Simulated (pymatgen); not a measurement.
# LiTiS₂: X-ray and neutron lines compared

LiTiS₂ in the cubic space group Fd3̄m; a = 10.058 Å (computed by DFT). Both patterns were computed from this one structure by kinematic theory, for Cu Kα radiation (1.5418 Å) and neutrons of 1.909 Å (nuclear scattering alone). The axis d doesn’t depend on the wavelength, so lines of the same planes stand at the same place.

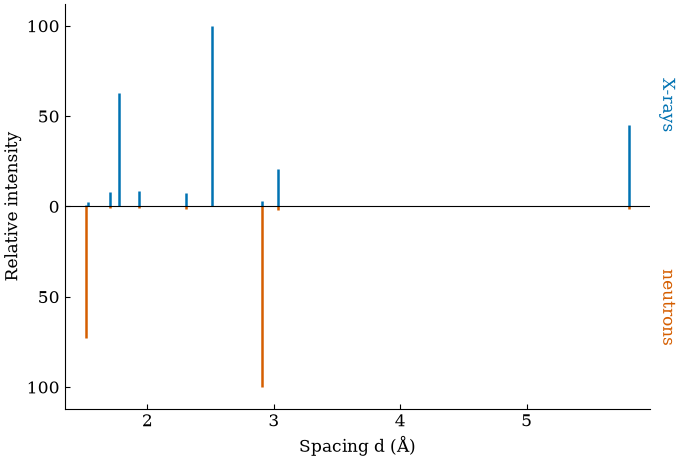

In the range that both cover, (400) (d = 2.514 Å) is the strongest line with X-rays and (222) (d = 2.904 Å) with neutrons. (222) goes from 3 % with X-rays to 100 % with neutrons. (111) goes from 45 % with X-rays to 1 % with neutrons. X-rays scatter from electrons, so Ti with 22 of them outweighs Li with 3, and the atoms' scattering falls off towards small d. Neutrons scatter from nuclei, without such a fall-off, and with scattering lengths that have nothing to do with the number of electrons: −3.4 fm for Ti, 2.8 fm for S and −1.9 fm for Li. The negative sign of Ti and Li means a phase opposite to that of the other nuclei. The X-ray pattern was computed with the atoms at rest, the neutron pattern with B factors of 1.9 to 2.0 Å². Both patterns are scaled to their strongest line in the range shown; lines under about 0.5 % are missing. Whether LiTiS₂ takes this structure at room conditions isn't tested here.

Run times and hardware (pymatgen, LiTiS2), all on 1 thread of Arm Neoverse V2, shared host:

| run | wall time |
| --- | --- |
| X-ray powder pattern | 1.4 s |
| neutron powder pattern | 1.3 s |
